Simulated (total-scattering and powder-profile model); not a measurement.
# When intensities mislead: texture in Sr₇Ca₂Al₃O₁₂F₃

Sr₇Ca₂Al₃O₁₂F₃, triclinic, space group P1 (No. 1); a = 6.744 Å, b = 7.309 Å, c = 17.496 Å, α = 82.2°, β = 89.2° and γ = 63.0° (computed by DFT). The lines were simulated for Cu Kα₁ and Kα₂ radiation, once for crystallites that point in all directions alike and once for a sample with a preferred orientation. Lines that stand closer than their width are drawn as one, and each pattern is scaled to its own strongest.

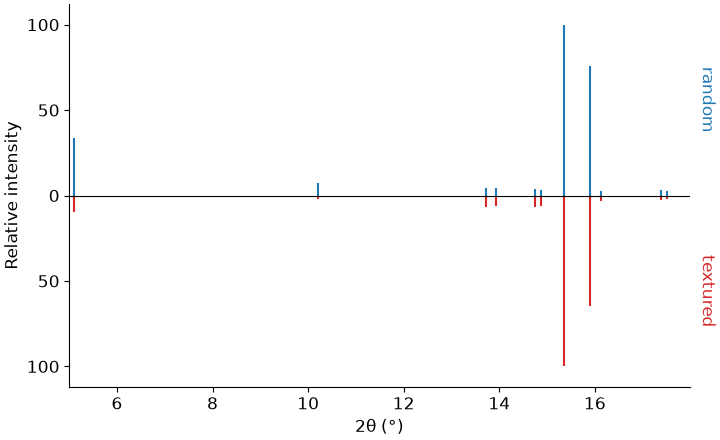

The clearest sign is the peak at 5.1°, (001): 34 % of the strongest in the random powder, 10 % in the textured one. The texture follows the March–Dollase function with parameter 1.5, over 1: crystallites lie mostly with (001) planes standing on the sample's surface, as needles do, and reflections of planes near to (001) lose. Positions don't change, so such a pattern still fits the lattice but not the intensities that the structure alone would give. The structure is taken as given: this run doesn't tell whether it is the form that the compound takes at room conditions.
